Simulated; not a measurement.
# AlP: what the settings do to the optical spectrum, part 2 of 2

Aim: to see which settings the spectrum of AlP depends on, and what each costs. The cell comes from an older database entry, whose edges can differ from later determinations, mostly by under a per cent.

DFT, PBE, plane-wave PAW, default files, scalar-relativistic, independent-particle optical response without local fields.

So far. Step 6 (Scissors of 1.6 eV): ε∞ goes from 8.70 to 6.85, the least direct gap goes from 3.35 to 4.95 eV, the onset goes from 3.41 to 4.98 eV and the main peak goes from 4.54 to 6.14 eV, at about the same cost.

The database entry behind the starting cell differs from later determinations by our own check (0.1 to 0.3 % short, probably kX units), so it need not match the best structure at ambient conditions.

### Step 7. Scissors of 2 eV

Input file input.yaml:

```yaml
crystal:
  lattice:
    - [0.0, 2.7255, 2.7255]
    - [2.7255, 0.0, 2.7255]
    - [2.7255, 2.7255, 0.0]
  atoms:
    - { symbol: P, position: [0.75, 0.75, 0.75] }
    - { symbol: Al, position: [0.0, 0.0, 0.0] }
kpoints:
  mp_grid: { grid: [8, 8, 8] }
scf:
  occupations: { method: fixed }
hamiltonian:
  xc: pbe
  pseudopotentials: { kind: paw }
output:
  optics:
    e_range: [0, 14]
    de: 0.05
    sigma: 0.1
    scissors: 2.0
    nscf_kmesh: { grid: [8, 8, 8] }
    bands: { spectra_wanted_up_to: 14 }
```

Run with:

```sh
$ dft run input.yaml --threads 4 --pin off --max-ram 8192MiB --backend cpu --events-out ev --progress --plain --runs-dir out
```

Numbers of over 12 decimals in the logs are rounded to 6 here.

Log:

```text
[...]
Crystal: 2 atoms, lattice volume = 40.492 Å³
Basis set: ecut = 420 eV, 749 PW (Γ)
Bands: 8, of which v1, the nominal top of the filled ones, is band 4 counted from 1 (3 counted from 0)
[...]
k-points: 29 of 512 (time reversal used)
[...]
SCF 1 converged in 8 iterations: F = -1294.432644 eV  dr2 = 4.75e-13
[...]
SCF converged after 8 iterations
Free energy (F): -1294.432644 eV
[...]
Fermi energy:    5.092604 eV
[...]
(head of the table of spectra)
# eps_inf(xx yy zz) = 6.517925 6.517925 6.517925
# eps_inf_bands = all
# eps_inf_summed_bands(xx yy zz) = 6.505954 6.505954 6.505954
# eps_inf_completed(xx yy zz) = 6.517925 6.517925 6.517925
# k_sum = mesh_cells
# eps2_relative_error = 0.0020
# eps_inf_relative_error = 0.0039
# f_sum_n_eff(xx yy zz) = 6.957448 6.957448 6.957448 of n_electrons = 8.000000
# f_sum_n_eff_momentum_only(xx yy zz) = 8.223505 8.223505 8.223505
# n_bands = 16
# n_bands_set_by = photon_energy
# valid_up_to_ev = 20.294914
# evaluated_top_ev = 37.800000
# all_electron_strengths = true
# band_completion = completed
# lanczos_steps = 6
# wanted_up_to_ev = 14.000000
# change_inside_cells = 0.0001 (estimated)
```

It took 2.5 s on 4 threads of Arm Neoverse V1, shared host; peak memory 0.41 GiB; 8.5 s of CPU time.

Numbers from this step:

```
electronic dielectric constant ε∞, mean over x, y and z (by symmetry where fewer were run) : 6.518
absorption onset, first axis (α over 10⁴ cm⁻¹, or the direct gap if that lies higher)      : 5.370 eV
main peak of Im epsilon, first axis                                                        : 6.537 eV
least direct gap on the mesh                                                               : 5.350 eV
spectra valid up to                                                                        : 20.29 eV
```

The Im ε has structure finer than the step of the table below, so its rows give means over 1 eV, whole bins alone (the curve runs from 0 to 14 eV). Peaks (eV: height): base run 4.5: 40.3, 5.5: 18.9; scissors of 2 eV 6.5: 40.3, 7.5: 18.9.

The runs together. The Im ε by photon energy; means over each step:

| photon energy (eV) | base run | scissors of 2 eV |
| --- | --- | --- |
| 2 | 0 | 0 |
| 3 | 0.0526 | 0 |
| 4 | 17.6 | 0 |
| 5 | 20.6 | 0.0526 |
| 6 | 11.2 | 17.6 |
| 7 | 5.24 | 20.6 |
| 8 | 3.13 | 11.2 |
| 9 | 2.02 | 5.24 |
| 10 | 1.25 | 3.13 |
| 11 | 0.743 | 2.02 |
| 12 | 0.506 | 1.25 |
| 13 | 0.368 | 0.743 |

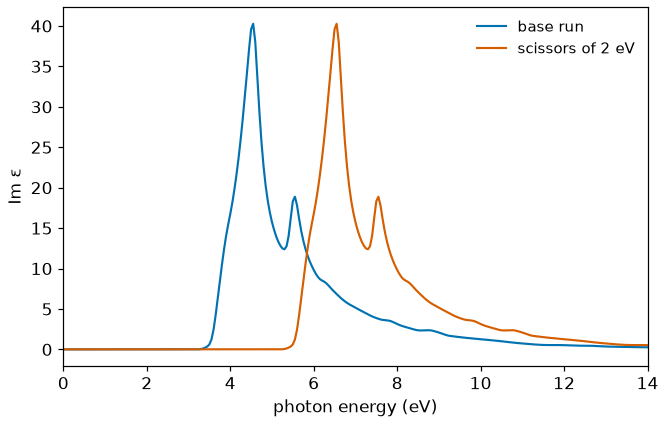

Im ε against photon energy.

ε∞ goes from 8.70 to 6.52, the least direct gap goes from 3.35 to 5.35 eV, the onset goes from 3.41 to 5.37 eV and the main peak goes from 4.54 to 6.54 eV, at about the same cost.

### Step 8. The ladder

Times are for 4 threads of Arm Neoverse V1, shared host. The runs compared:

| no. | run | electronic dielectric constant ε∞, mean over x, y and z (by symmetry where fewer were run) | least direct gap on the mesh (eV) | absorption onset, first axis (α over 10⁴ cm⁻¹, or the direct gap if that lies higher) (eV) | main peak of Im epsilon, first axis (eV) | time | memory (GiB) |
| --- | --- | --- | --- | --- | --- | --- | --- |
| 1 | spectrum | 8.702 | 3.350 | 3.413 | 4.537 | 2.6 s | 0.41 |
| 2 | scissors of 0.4 eV | 8.132 | 3.750 | 3.803 | 4.937 | 2.6 s | 0.41 |
| 3 | scissors of 0.8 eV | 7.643 | 4.150 | 4.193 | 5.337 | 2.5 s | 0.41 |
| 4 | scissors of 1.2 eV | 7.218 | 4.550 | 4.584 | 5.737 | 2.5 s | 0.41 |
| 5 | scissors of 1.6 eV | 6.847 | 4.950 | 4.976 | 6.137 | 2.5 s | 0.41 |
| 6 | scissors of 2 eV | 6.518 | 5.350 | 5.370 | 6.537 | 2.5 s | 0.41 |

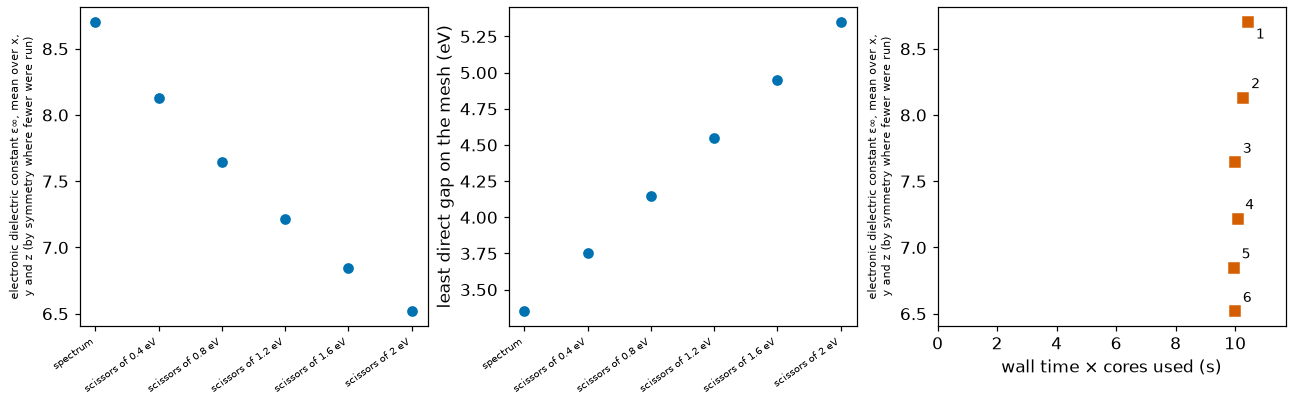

The series as plots; the last panel sets the first result against cost, with the runs numbered as in the table.

### Step 9. What came out

| Quantity | Value |
| --- | --- |
| electronic dielectric constant ε∞, mean over x, y and z (by symmetry where fewer were run) (independent particles) | 8.70 |
| absorption onset, first axis (α over 10⁴ cm⁻¹, or the direct gap if that lies higher) | 3.41 eV |
| main peak of Im epsilon, first axis | 4.54 eV |
| photocurrent from vertical transitions in a film 500 nm thick on a perfect mirror (two passes), AM1.5G, no front reflection, all carriers collected | 0.601 mA/cm² |

**Reading.** ε∞ moves most in “scissors of 2 eV” (-25 %), “scissors of 1.6 eV” (-21 %) and “scissors of 1.2 eV” (-17 %). The absorption coefficient passes 10⁴ cm⁻¹ at 3.41 eV, in the ultraviolet, so the visible is passed. Across the runs of step 8 the electronic dielectric constant ε∞, mean over x, y and z (by symmetry where fewer were run) runs from 6.52 (scissors of 2 eV) to 8.70 (spectrum). Excitons and phonon-assisted transitions are missing, and so are local fields; PBE gaps are as a rule too small, which pulls the onset down and ε∞ up. In the base run ε includes the program's bounded estimate of what the bands above those summed add.

[Logs are printed without paths, hosts, clocks, repeated set-up lines and the standing remarks that a program may print on its own settings, such as how far it seeks lower states.]

[Hosts, paths, dates, database ids (printed as entryN), source tags and the programs' standing remarks are cut or masked in the printed files.]
